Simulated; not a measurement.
# Cu: relaxing cell and atoms and elastic constants, part 2 of 2

The task, for Cu: 2 runs in a chain (relaxing cell and atoms and elastic constants).

DFT PBE, scalar-relativistic, plane waves, PAW. Earlier steps stand in the parts before.

### 3 Elastic constants

It takes the final geometry of step 2.

input.yaml reads:

```yaml
crystal:
  lattice:
    - [7.2575262611, 0.0, 0.0]
    - [0.0, 7.2575262611, 0.0]
    - [0.0, 0.0, 7.2575262611]
  atoms:
    - { symbol: Cu, position: [0.5, 0.0, 0.0] }
    - { symbol: Cu, position: [0.75, 0.25, 0.0] }
    - { symbol: Cu, position: [0.75, 0.0, 0.25] }
    - { symbol: Cu, position: [0.0, 0.0, 0.0] }
    - { symbol: Cu, position: [0.25, 0.25, 0.0] }
    - { symbol: Cu, position: [0.5, 0.5, 0.0] }
    - { symbol: Cu, position: [0.75, 0.75, 0.0] }
    - { symbol: Cu, position: [0.25, 0.0, 0.25] }
    - { symbol: Cu, position: [0.5, 0.25, 0.25] }
    - { symbol: Cu, position: [0.75, 0.5, 0.25] }
    - { symbol: Cu, position: [0.5, 0.0, 0.5] }
    - { symbol: Cu, position: [0.75, 0.25, 0.5] }
    - { symbol: Cu, position: [0.75, 0.0, 0.75] }
    - { symbol: Cu, position: [0.0, 0.5, 0.0] }
    - { symbol: Cu, position: [0.25, 0.75, 0.0] }
    - { symbol: Cu, position: [0.0, 0.25, 0.25] }
    - { symbol: Cu, position: [0.25, 0.5, 0.25] }
    - { symbol: Cu, position: [0.5, 0.75, 0.25] }
    - { symbol: Cu, position: [0.0, 0.0, 0.5] }
    - { symbol: Cu, position: [0.25, 0.25, 0.5] }
    - { symbol: Cu, position: [0.5, 0.5, 0.5] }
    - { symbol: Cu, position: [0.75, 0.75, 0.5] }
    - { symbol: Cu, position: [0.25, 0.0, 0.75] }
    - { symbol: Cu, position: [0.5, 0.25, 0.75] }
    - { symbol: Cu, position: [0.75, 0.5, 0.75] }
    - { symbol: Cu, position: [0.0, 0.75, 0.25] }
    - { symbol: Cu, position: [0.0, 0.5, 0.5] }
    - { symbol: Cu, position: [0.25, 0.75, 0.5] }
    - { symbol: Cu, position: [0.0, 0.25, 0.75] }
    - { symbol: Cu, position: [0.25, 0.5, 0.75] }
    - { symbol: Cu, position: [0.5, 0.75, 0.75] }
    - { symbol: Cu, position: [0.0, 0.75, 0.75] }
scf:
  occupations: { method: gaussian, width: 0.1 }
output:
  eigenvalues: true
kpoints:
  mp_grid: { grid: [8, 8, 8] }
hamiltonian:
  xc: pbe
  pseudopotentials: { kind: paw, paw: { folder: soft_1 } }
elastic:
  mode: relaxed_ion
  amplitude: 0.005
  stencil: two_point
```

The run is started by

```console
$ dft run input.yaml --threads 8 --pin off --max-ram 16384MiB --backend cpu --events-out ev --progress --plain --runs-dir out
```

Standard output (excerpt; [...] marks lines left out):

```text
Warning: RAYON_NUM_THREADS=8 ignored (pool sized by the plan → 8); use --threads N
[...]
Pseudopotentials: kind: paw
Pseudopotential: Cu, paw, valence charge 19, recommended cutoff 420 eV (normal), <dir>
Functional definition: PBE
[...]
Crystal: 32 atoms, lattice volume = 382.266 Å³
Basis set: ecut = 420 eV, 7497 PW (Γ), exchange–correlation on 100×100×100 points (8 copies of the dense FFT grid, shifted against one another)
Bands: 365, of which v1, the nominal top of the filled ones, is band 304 counted from 1 (303 counted from 0)
Symmetry: 1536 space group operations
Space group: Fm-3m (ITA 225), of the structure as read, at distance tolerance 7.3e-5 Å
k-points: 35 of 512
[...]
SCF iter   1: F=—  HF=-212034.967256 eV  |F-HF|=—  |Δ(HF+E_count)|=         —  Δρ=2.66e-1  dr2=1.62e2  ethr=3.10e-3  ⟨swp⟩=4.9  Hψ=40075  notcnv=0  defer=34
[...]
  moduli (Voigt/Reuss/Hill, GPa): K = 141.44/141.44/141.44   G = 61.50/49.47/55.48   E = 147.20   ν = 0.327
  mechanically stable: yes (min eigenvalue of sym C = 62.12 GPa)
  strain η (Voigt 11):  stress-route row diagonal C_11 = 182.85 GPa, energy-path curvature d²(F+E_count+ΔE)/dδ²/Ω₀ = 181.38 GPa
         δ    σ_11 (GPa)             F (eV)   n_scf  n_hpsi   n_pw
    -5.000e-3      -0.9151     -212005.9000543      10  465828   7488   relax 0 steps, max|allowed force component| 1.69e-28 eV/Å
     5.000e-3       0.9135     -212005.8997998      10  487585   7568   relax 0 steps, max|allowed force component| 1.97e-28 eV/Å
  strain η (Voigt 23):  stress-route row diagonal C_44 = 81.79 GPa, energy-path curvature d²(F+E_count+ΔE)/dδ²/Ω₀ = 79.93 GPa
         δ    σ_23 (GPa)             F (eV)   n_scf  n_hpsi   n_pw
    -5.000e-3      -0.4089     -212005.9029592      10  705617   7540   relax 0 steps, max|allowed force component| 2.46e-28 eV/Å
     5.000e-3       0.4089     -212005.9029592       9  559708   7540   relax 0 steps, max|allowed force component| 3.90e-28 eV/Å
```

Wall time 8.4 min (8 threads of Intel Xeon Platinum 8488C (Sapphire Rapids), shared host); peak memory 13 GiB.

Derived from the tensor and the density, 8.833 g/cm³, with v_l = √((B+4G/3)/ρ), v_t = √(G/ρ), v_m = [(2/v_t³+1/v_l³)/3]^(−1/3) and Θ = (ħ/k_B)·v_m·(6π²n/V)^(1/3):

| quantity | value |
| --- | --- |
| bulk modulus B | 141.4 GPa |
| shear modulus G | 55.5 GPa |
| B/G | 2.55 |
| universal anisotropy index | 1.22 |
| sound speeds v_l, v_t | 4938, 2506 m/s |
| Debye temperature Θ | 366 K |

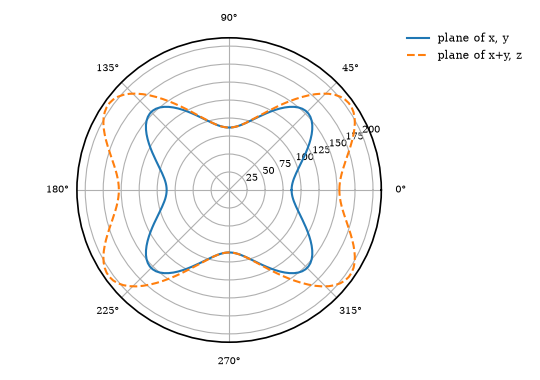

Young's modulus (GPa, as the radius) by direction in planes through the Cartesian axes; the angle runs from the first direction named to the second, and planes that repeat another are left out.

### 4 Summary of results

What follows sums up all 2 parts.

```
step  volume (Å³/atom)  pressure (GPa)  energy (eV)  gap on the mesh (eV)     time
   2             11.95             0.0  -212005.883                  0.00  2.7 min
```

| quantity | value |
| --- | --- |
| relaxed cell, step 2 (conventional) | a = 3.629 Å, b = 3.629 Å, c = 3.629 Å, α = 90.00°, β = 90.00°, γ = 90.00° |
| C11, C12, C44 (relaxed-ion) | 183, 121, 82 GPa |
| B, G, E (Hill) (relaxed-ion) | 141, 55, 147 GPa |
| Poisson ratio (relaxed-ion) | 0.33 |
| Debye temperature | 366 K |

**Reading.** It is stable against strain: the least eigenvalue of C is 62 GPa. By Pugh's rule of thumb B/G = 2.55 (over 1.75) points to a ductile solid; Young's modulus ranges from about 87 to 206 GPa with direction. Against the measured lattice constant a of Cu, 3.615 Å (300 K; quoted in “Multiple origins of extra electron diffractions in fcc metals”, 2023, arxiv:2311.10326), the calculated 3.629 Å is off by +0.4 %. That is the cell relaxed with PBE, without thermal expansion or zero-point motion.
